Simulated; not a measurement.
## What a change does: single-point calculation on NbN

System: NbN (2 atoms in the cell).
Method of run 1: DFT PBE, spin-orbit coupling, plane waves, PAW.

The structure derives from an entry of the Crystallography Open Database. Text and figures count atoms from 1; the logs count them from 0 in places.

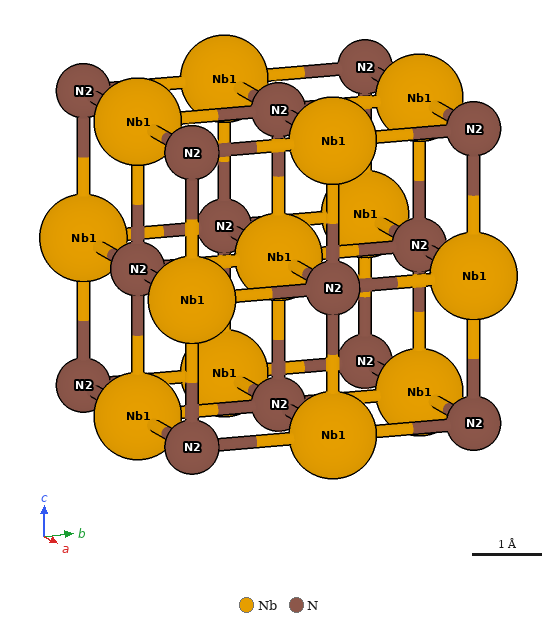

Figure 1. The structure (ball-and-stick view of the cell 4 times as large as that of the calculation, set on its symmetry axes, seen slightly off an axis; atoms are numbered from 1 in the order of the input). An atom can appear more than once, as a periodic image.

## Input, run 1
```yaml
crystal:
  lattice:
    - [0.0, 2.1945007279, 2.1945007279]
    - [2.1945007279, 0.0, 2.1945007279]
    - [2.1945007279, 2.1945007279, 0.0]
  atoms:
    - { symbol: Nb, position: [0.5, 0.5, 0.5] }
    - { symbol: "N", position: [0.0, 0.0, 0.0] }
basis:
  ecutwfc: 420
  ecutrho_ratio: 4
kpoints:
  mp_grid: { grid: [8, 8, 8] }
hamiltonian:
  xc: pbe
scf:
  occupations: { method: gaussian, width: 0.05 }
output:
  forces: true
  stress: true
  eigenvalues: true
  populations: true
  topological_invariants: true
magnetization:
  noncollinear: true
  spin_orbit: true
```

Command:
```bash
dft run input.yaml --threads 4 --pin off --max-ram 9216MiB --backend cpu --events-out ev --progress --plain --runs-dir out
```

Hardware: 4 threads of Intel Xeon (Granite Rapids), 32 GiB of memory available, shared host.

## Output, shortened to warnings, some set-up lines, iterations and results (run 1)
```
Basis set: ecut = 420 eV, 411 PW (Γ), exchange–correlation on 48×48×48 points (8 copies of the dense FFT grid, shifted against one another)
Symmetry: 48 space group operations + 48 with time reversal
k-points: 29 of 512
Initial density: superposition of atomic densities (chi_scale 0.1, normalization cell, long waves kept (reshape's long-wave potential 0.00 eV rms))
[...]
SCF iter   1: F=—  HF=-4940.043525 eV  |F-HF|=—  |Δ(HF+E_count)|=         —  Δρ=1.10e-1  dr2=3.39e0  dr2_m=0.00e0 (ungated)  ethr=3.10e-3  |M|=0.00e0 ∫|m|=0.00e0 μB  …
SCF iter   2: F=—  HF=-4939.196856 eV  |F-HF|=—  |Δ(HF+E_count)|=   8.47e-1  Δρ=4.44e-2  dr2=1.66e-1  dr2_m=0.00e0 (ungated)  ethr=3.10e-3  |M|=0.00e0 ∫|m|=0.00e0 μB  …
SCF iter   3: F=—  HF=-4939.182258 eV  |F-HF|=—  |Δ(HF+E_count)|=   1.46e-2  Δρ=2.74e-2  dr2=6.18e-2  dr2_m=0.00e0 (ungated)  ethr=9.21e-4  |M|=0.00e0 ∫|m|=0.00e0 μB  …
SCF iter   4: F=—  HF=-4939.179938 eV  |F-HF|=—  |Δ(HF+E_count)|=   2.32e-3  Δρ=5.00e-3  dr2=2.00e-3  dr2_m=0.00e0 (ungated)  ethr=3.43e-4  |M|=0.00e0 ∫|m|=0.00e0 μB  …
SCF iter   5: F=—  HF=-4939.180189 eV  |F-HF|=—  |Δ(HF+E_count)|=   2.50e-4  Δρ=5.52e-4  dr2=1.31e-5  dr2_m=0.00e0 (ungated)  ethr=1.11e-5  |M|=0.00e0 ∫|m|=0.00e0 μB  …
SCF iter   6: F=—  HF=-4939.180205 eV  |F-HF|=—  |Δ(HF+E_count)|=   1.61e-5  Δρ=1.12e-4  dr2=1.40e-6  dr2_m=0.00e0 (ungated)  ethr=7.28e-8  |M|=0.00e0 ∫|m|=0.00e0 μB  …
SCF iter   7: F=-4939.180204 eV  HF=-4939.180204 eV  |F-HF|=4.06e-9  |Δ(HF+E_count)|=   3.79e-7  Δρ=1.01e-5  dr2=9.07e-9  dr2_m=0.00e0 (ungated)  ethr=5.56e-10  |M|=0.00e0 …
SCF 1 converged in 7 iterations: F = -4939.180204 eV  dr2 = 9.07e-9
NSCF: frozen V_eff on 60 k-points
SCF converged after 7 iterations
Magnetization: |M| = 0.0000 μB,  M = (+0.0000, +0.0000, +0.0000) μB
Absolute magnetization: 0.0000 μB (∫|m|)
  site 0: m = (+0.0000, +0.0000, +0.0000) μB, |m| = 0.0000 μB  (R = 0.91 Å)
  site 1: m = (+0.0000, +0.0000, +0.0000) μB, |m| = 0.0000 μB  (R = 0.91 Å)
Free energy (F): -4939.180204 eV
Harris-Foulkes:  -4939.180204 eV  (|F-HF|=4.06e-9)
Internal energy: -4939.178771 eV  (E = F + TS)
E sigma→0 (E₀):  -4939.179488 eV
Entropy (-TS):   -0.001434 eV (-0.717 meV/atom)
Fermi energy:    20.703458 eV
--- Per-component energies (eV) ---
  E_band       = -8.883059
  E_kinetic    = 529.279851
  E_local      = -720.307552  (includes V_loc(G=0)·N_el)
  E_nonlocal   = 163.720078
  E_hartree    = 218.107727
  E_xc         = -237.438971
  E_vxc        = -291.902486  (∫ρ·V_xc dr)
  E_paw        = -3201.052173  (= ΣΔE_a)
  E_vpaw       = -125.889357  (= ΣTr[D̂ρ^β])
  E_aug_tail   = 0.000100  (compensation charges beyond the density's cutoff)
  E_ewald      = -1691.487830
  E_smearing   = -0.001434  (= −TS)
  E_closure    = 0.000000  (closes the sum)
  Σ components = -4939.180204   (vs F -4939.180204, Δ=0.00e0)
--- Forces (eV/Å), atoms counted from 1 ---
  atom   1  Nb     0.00000000    -0.00000000     0.00000000
  atom   2  N     -0.00000000     0.00000000    -0.00000000
  max |Σ_I F_I| component: 1.72e-29 eV/Å
--- Stress (GPa, compression-positive) ---
        7.279715      -0.000000       0.000000
       -0.000000       7.279715      -0.000000
        0.000000       0.000000       7.279715
  P = ⅓ Tr σ = 7.2797 GPa (72.797 kbar)
--- Löwdin populations: 2 sites ---
  site symbol       q [e]
     0     Nb     12.3040
     1      N      5.6299
  spilling = 0.003676 (of n_electrons = 18.000000)
--- Topological invariants of the lowest 18 bands, as many as the electrons (of this functional, at the state reached) ---
  no Z2 indices: the filled and the empty bands touch
  bands 18 and 19 are not found separated in these cells of the mesh, within one of each symmetry-equivalent set of those that the search began with, neighbours on one line: 10
    smallest gap kept 0 eV, known to 4.3e-4 eV, at k = (0.0000, 0.0000, 1.0000) in reciprocal vectors, cells: 6
    smallest gap kept 1.72e-4 eV, known to 6.2e-4 eV, at k = (0.4102, 0.4102, 0.4102) in reciprocal vectors, cells: 1
    smallest gap kept 5.24e-4 eV, known to 7.0e-4 eV, at k = (0.0000, 0.0001, 0.4099) in reciprocal vectors, cells: 2
    smallest gap kept 9.92e-4 eV, known to 1.2e-3 eV, at k = (0.0001, 0.4104, 0.9999) in reciprocal vectors, cells: 1
  smallest direct gap kept (no minimum is searched for): 0 eV, known to 4.3e-4 eV, at k = (0.0000, 0.0000, 0.0000) in reciprocal vectors
  plane       ν
[...]
```

The input of run 2 differs as follows (lines with − go, lines with + come):
```diff
-    - [0.0, 2.1945007279, 2.1945007279]
-    - [2.1945007279, 0.0, 2.1945007279]
-    - [2.1945007279, 2.1945007279, 0.0]
+    - [0.0, 2.1648416769, 2.1648416769]
+    - [2.1648416769, 0.0, 2.1648416769]
+    - [2.1648416769, 2.1648416769, 0.0]
```

Predict how the results change.

With the same functional and potentials, run 2 lies 38.4 meV per atom higher. The pressure goes from 7.28 to 22.36 GPa. The volume per atom goes from 10.57 to 10.15 Å³. The cell is scaled evenly with the atoms at fixed fractional positions, so −ΔP/Δ ln V estimates the bulk modulus midway between the two volumes: about 370 GPa. The number of SCF iterations is the same.

## Output, shortened to warnings, some set-up lines, iterations and results (run 2)
```
Basis set: ecut = 420 eV, 411 PW (Γ), exchange–correlation on 48×48×48 points (8 copies of the dense FFT grid, shifted against one another)
Symmetry: 48 space group operations + 48 with time reversal
k-points: 29 of 512
Initial density: superposition of atomic densities (chi_scale 0.1, normalization cell, long waves kept (reshape's long-wave potential 0.00 eV rms))
[...]
SCF iter   1: F=—  HF=-4940.002479 eV  |F-HF|=—  |Δ(HF+E_count)|=         —  Δρ=1.15e-1  dr2=3.48e0  dr2_m=0.00e0 (ungated)  ethr=3.10e-3  |M|=0.00e0 ∫|m|=0.00e0 μB  …
SCF iter   2: F=—  HF=-4939.113678 eV  |F-HF|=—  |Δ(HF+E_count)|=   8.89e-1  Δρ=4.35e-2  dr2=1.43e-1  dr2_m=0.00e0 (ungated)  ethr=3.10e-3  |M|=0.00e0 ∫|m|=0.00e0 μB  …
SCF iter   3: F=—  HF=-4939.104052 eV  |F-HF|=—  |Δ(HF+E_count)|=   9.63e-3  Δρ=2.76e-2  dr2=5.72e-2  dr2_m=0.00e0 (ungated)  ethr=7.96e-4  |M|=0.00e0 ∫|m|=0.00e0 μB  …
SCF iter   4: F=—  HF=-4939.103305 eV  |F-HF|=—  |Δ(HF+E_count)|=   7.47e-4  Δρ=6.16e-3  dr2=2.91e-3  dr2_m=0.00e0 (ungated)  ethr=3.18e-4  |M|=0.00e0 ∫|m|=0.00e0 μB  …
SCF iter   5: F=—  HF=-4939.103475 eV  |F-HF|=—  |Δ(HF+E_count)|=   1.70e-4  Δρ=6.93e-4  dr2=2.60e-5  dr2_m=0.00e0 (ungated)  ethr=1.62e-5  |M|=0.00e0 ∫|m|=0.00e0 μB  …
SCF iter   6: F=—  HF=-4939.103496 eV  |F-HF|=—  |Δ(HF+E_count)|=   2.15e-5  Δρ=1.25e-4  dr2=1.11e-6  dr2_m=0.00e0 (ungated)  ethr=1.44e-7  |M|=0.00e0 ∫|m|=0.00e0 μB  …
SCF iter   7: F=-4939.103496 eV  HF=-4939.103496 eV  |F-HF|=2.90e-9  |Δ(HF+E_count)|=   3.97e-7  Δρ=8.42e-6  dr2=7.37e-9  dr2_m=0.00e0 (ungated)  ethr=5.56e-10  |M|=0.00e0 …
SCF 1 converged in 7 iterations: F = -4939.103496 eV  dr2 = 7.37e-9
NSCF: frozen V_eff on 60 k-points
SCF converged after 7 iterations
Magnetization: |M| = 0.0000 μB,  M = (+0.0000, +0.0000, +0.0000) μB
Absolute magnetization: 0.0000 μB (∫|m|)
  site 0: m = (+0.0000, +0.0000, +0.0000) μB, |m| = 0.0000 μB  (R = 0.89 Å)
  site 1: m = (+0.0000, +0.0000, +0.0000) μB, |m| = 0.0000 μB  (R = 0.89 Å)
Free energy (F): -4939.103496 eV
Harris-Foulkes:  -4939.103496 eV  (|F-HF|=2.90e-9)
Internal energy: -4939.102156 eV  (E = F + TS)
E sigma→0 (E₀):  -4939.102826 eV
Entropy (-TS):   -0.001340 eV (-0.670 meV/atom)
Fermi energy:    21.650189 eV
--- Per-component energies (eV) ---
  E_band       = 6.530746
  E_kinetic    = 532.822072
  E_local      = -692.131295  (includes V_loc(G=0)·N_el)
  E_nonlocal   = 163.947765
  E_hartree    = 210.736853
  E_xc         = -238.479977
  E_vxc        = -293.302392  (∫ρ·V_xc dr)
  E_paw        = -3201.335904  (= ΣΔE_a)
  E_vpaw       = -126.279837  (= ΣTr[D̂ρ^β])
  E_aug_tail   = 0.000104  (compensation charges beyond the density's cutoff)
  E_ewald      = -1714.661775
  E_smearing   = -0.001340  (= −TS)
  E_closure    = -0.000000  (closes the sum)
  Σ components = -4939.103496   (vs F -4939.103496, Δ=0.00e0)
--- Forces (eV/Å), atoms counted from 1 ---
  atom   1  Nb     0.00000000    -0.00000000     0.00000000
  atom   2  N     -0.00000000     0.00000000    -0.00000000
  max |Σ_I F_I| component: 1.28e-29 eV/Å
--- Stress (GPa, compression-positive) ---
       22.360800       0.000000      -0.000000
        0.000000      22.360800       0.000000
       -0.000000       0.000000      22.360800
  P = ⅓ Tr σ = 22.3608 GPa (223.608 kbar)
--- Löwdin populations: 2 sites ---
  site symbol       q [e]
     0     Nb     12.3215
     1      N      5.6121
  spilling = 0.003693 (of n_electrons = 18.000000)
--- Topological invariants of the lowest 18 bands, as many as the electrons (of this functional, at the state reached) ---
  no Z2 indices: the filled and the empty bands touch
  bands 18 and 19 are not found separated in these cells of the mesh, within one of each symmetry-equivalent set of those that the search began with, neighbours on one line: 10
    smallest gap kept 0 eV, known to 3.9e-4 eV, at k = (0.0000, 0.0000, 1.0000) in reciprocal vectors, cells: 6
    smallest gap kept 4.02e-4 eV, known to 9.4e-4 eV, at k = (0.4121, 0.4121, 0.4121) in reciprocal vectors, cells: 1
    smallest gap kept 0.0011 eV, known to 9.7e-4 eV, at k = (0.0000, 0.0001, 0.5884) in reciprocal vectors, cells: 2
    smallest gap kept 0.0011 eV, known to 1.1e-3 eV, at k = (0.0000, 0.4116, 0.9999) in reciprocal vectors, cells: 1
  smallest direct gap kept (no minimum is searched for): 0 eV, known to 3.9e-4 eV, at k = (0.0000, 0.0000, 0.0000) in reciprocal vectors
  plane       ν
[...]
```

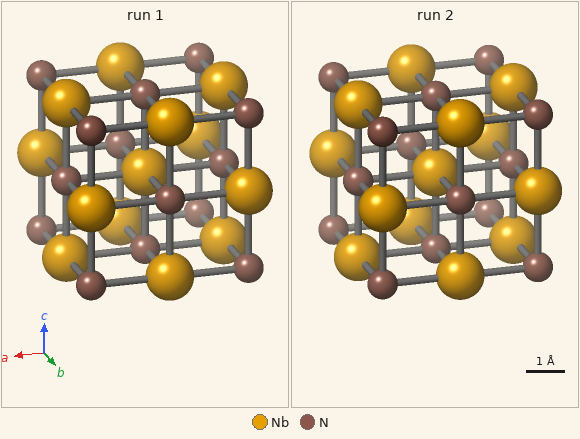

Figure 2. The two input geometries at one scale (ball-and-stick view of the cell 4 times as large as that of the calculation, set on its symmetry axes, seen at an oblique angle). The atoms keep their places relative to the cell (all moves are under 0.005 Å). The drawn cell changes as follows: a = b = c 4.389 → 4.330 Å (−1.4 %); the volume changes by −4.0 %. Among the contacts that change: N–Nb 2.195 → 2.165 Å.

## The two runs side by side

| quantity | run 1 | run 2 |
| --- | --- | --- |
| outcome | converged | converged |
| free energy per atom (eV) | −2469.5901 | −2469.5517 |
| energy per atom, smearing taken to zero (eV) | −2469.5897 | −2469.5514 |
| gap on the mesh (eV) | 0.00 | 0.00 |
| net moment of the cell (μB) | 0.00 | 0.00 |
| absolute moment of the cell (μB) | 0.00 | 0.00 |
| pressure (GPa) | 7.28 | 22.36 |
| volume per atom (Å³) | 10.57 | 10.15 |
| largest force (eV/Å) | 0.000 | 0.000 |
| SCF iterations | 7 | 7 |
| irreducible k-points | 29 | 29 |
| plane waves at Γ | 411 | 411 |
| wall time (shared host) | 45 s | 56 s |

For run 1: The cell is under a pressure of 7.3 GPa at this level, so it is not at its equilibrium volume. For run 2: The cell is under a pressure of 22 GPa at this level, so it is not at its equilibrium volume.
